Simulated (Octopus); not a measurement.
System: Y, space group P6_3/mmc (No. 194).

The given structure:
```cif
data_structure
_symmetry_space_group_name_H-M 'P 1'
_symmetry_Int_Tables_number 1
_cell_length_a 3.6474
_cell_length_b 3.6474
_cell_length_c 5.7306
_cell_angle_alpha 90.000
_cell_angle_beta 90.000
_cell_angle_gamma 120.000
_cell_volume 66.02
loop_
_atom_site_label
_atom_site_type_symbol
_atom_site_fract_x
_atom_site_fract_y
_atom_site_fract_z
_atom_site_occupancy
Y1 Y 0.66667 0.33333 0.75000 1
Y2 Y 0.33333 0.66667 0.25000 1
```

How it was computed, with Octopus 16.4: DFT on a real-space grid with pseudopotentials, no spin polarisation; energies at scaled volumes of the given cell, shape and fractions fixed, counted from the fit's minimum, third-order Birch-Murnaghan fit. Level: PBEsol.

- k mesh: 8×8×5
- occupations: Fermi–Dirac
- smearing width: 0.05 eV
- potentials: pseudodojo_pbesol
- program settings: grid points 28,28,43

What does the calculation give for the energy against volume? The volume takes the values 31.03, 31.69, 32.35, 33.01, 33.67, 34.33 Å³/atom.

A third-order Birch–Murnaghan fit gives V0 = 31.28 Å³/atom, B0 = 40.9 GPa and B′ = 3.3. The energy rises from 0.21 meV/atom at volume 31.03 Å³/atom to 33.24 meV/atom at 34.33 Å³/atom.

```tsv
volume (Å³/atom)	energy (meV/atom)
31.03	0.21
31.69	0.82
32.35	4.31
33.01	11.38
33.67	21.08
34.33	33.24
```

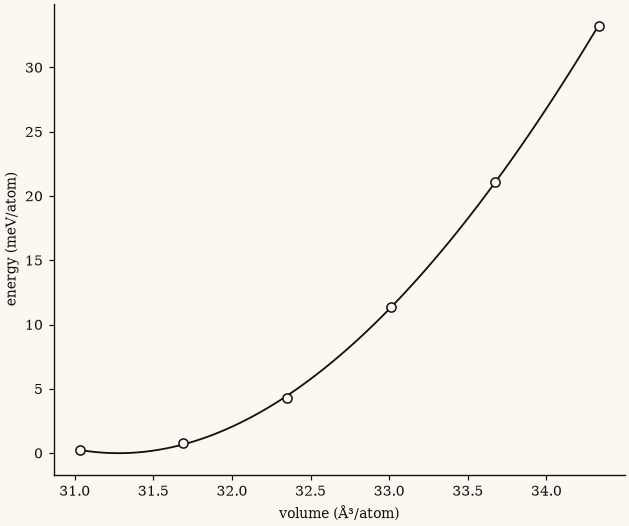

Keep in mind: shape and atomic fractions are frozen while scaling, which makes layered, chain and framework solids too stiff.

Cost: 7 timed runs behind this (PBEsol equation of state; inputs of 2 atoms) needed 7.2 to 45 min of wall time each (median 7.7 min), on one thread of Arm Neoverse V2. The hosts were shared, so the times are rough.
